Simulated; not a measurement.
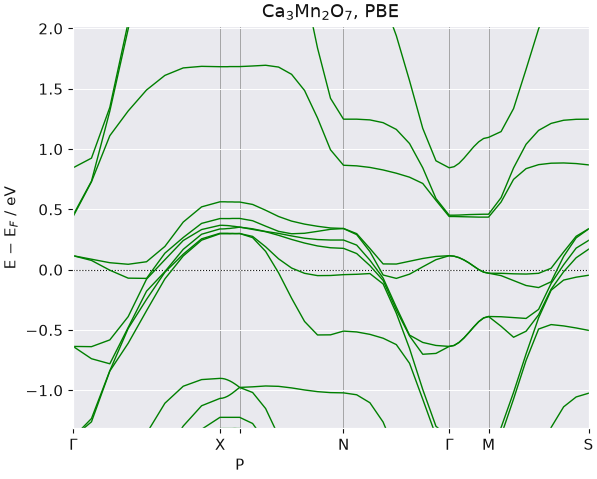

The picture comes from a calculation with the program.

Band structure. Energies are counted from the Fermi level. The path runs straight from each named point to the next.

Which Bravais lattice do the labels of the path belong to?

Answer. A body-centred tetragonal lattice: the path Γ–X–P–N–Γ–M–S runs through the special points of its Brillouin zone.

Input of the run:

```
crystal:
  lattice:
    - [0.0, 3.73039, 0.0]
    - [3.73039, 0.0, 0.0]
    - [1.865195, 1.865195, -9.83511]
  atoms:
    - { symbol: O, position: [0.0, 0.0, 0.0] }
    - { symbol: Ca, position: [0.3114, 0.3114, 0.3772] }
    - { symbol: Ca, position: [0.6886, 0.6886, 0.6228] }
    - { symbol: O, position: [0.5872, 0.0872, 0.8256] }
    - { symbol: O, position: [0.0872, 0.5872, 0.8256] }
    - { symbol: O, position: [0.4128, 0.9128, 0.1744] }
    - { symbol: O, position: [0.9128, 0.4128, 0.1744] }
    - { symbol: Mn, position: [0.0987, 0.0987, 0.8026] }
    - { symbol: Mn, position: [0.9013, 0.9013, 0.1974] }
    - { symbol: O, position: [0.1999, 0.1999, 0.6002] }
    - { symbol: O, position: [0.8001, 0.8001, 0.3998] }
    - { symbol: Ca, position: [0.5, 0.5, 0.0] }
  symmetry: { tolerance: 0.0003 }
kpoints:
  mp_grid: { grid: [9, 9, 4], shift: [0, 0, 0] }
  band_path:
    path:
      - [0.0, 0.0, 0.0]
      - [0.5, 0.5, 0.5]
      - [0.5, 0.5, 0.25]
      - [0.0, 0.5, 0.0]
      - [0.0, 0.0, 0.0]
      - [0.0, 0.0, -0.5]
      - [0.0, 0.48201709, -0.25899146]
    npoints: 8
magnetization:
  spin_polarized: false
scf:
  occupations: { method: fermi_dirac, width: 0.0503 }
  lower_state_search: "off"
  max_iter: 200
hamiltonian:
  pseudopotentials: { kind: paw }
  xc: pbe
basis:
  ecutwfc: 420
  fft_grid_basis: typed
output:
  forces: true
  stress: true
  eigenvalues: true
  bader: true
  populations: true
  elf: true
  write_potential: true
  volumetric_format: npy
  dos:
    e_range: [-12, 8]
    de: 0.05
    projected: { site_lists: { Ca: [Ca], Mn: [Mn], O: [O] } }
checkpoint:
  read: saved_state
```

Metal, semiconductor or insulator?

Answer. A metal: bands cross the Fermi level along this path.

Which levels at X lie nearest to the Fermi level?

Answer. At X the nearest levels lie 0.90 eV below and 0.30 eV above the Fermi level.

The run has no spin polarisation, so a magnetic state may lie lower. The atoms aren't at rest in this cell (largest force 2.4 eV/Å), so the relaxed material can differ.

The run behind this (12 atoms in its input) took 2.9 min (wall time) on one thread (processor not recorded). The program was a development build.
